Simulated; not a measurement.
# LiP: crystal structure

LiP, monoclinic, space group P2₁/c (No. 14), a = 5.537 Å, b = 4.920 Å, c = 10.123 Å and β = 118.3°. Cell and atoms were relaxed with PBEsol.

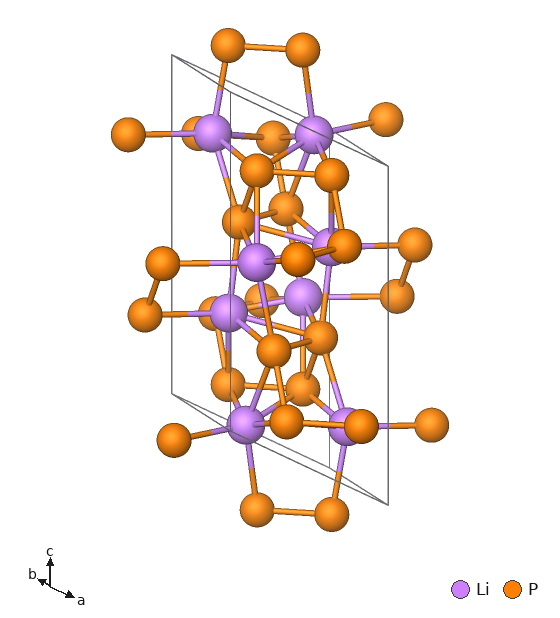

The frame is the conventional cell. Atoms beyond the cell are drawn where they complete the neighbours of those inside.

Each Li has six P neighbours, 2.55–2.77 Å away. Each P is bound to six Li and two P. The bonds link all atoms into one three-dimensional net.

The conventional cell holds 8 formula units in 242.9 Å³, which makes a density of 2.07 g/cm³. The run says nothing on whether this crystal structure is the stable one.

Cost of the run (cell relaxation, PBEsol, LiP, 16 atoms, k-mesh 6×6×3, cutoff 420 eV): 2 min of wall time on 1 thread of Arm Neoverse V2, shared host.
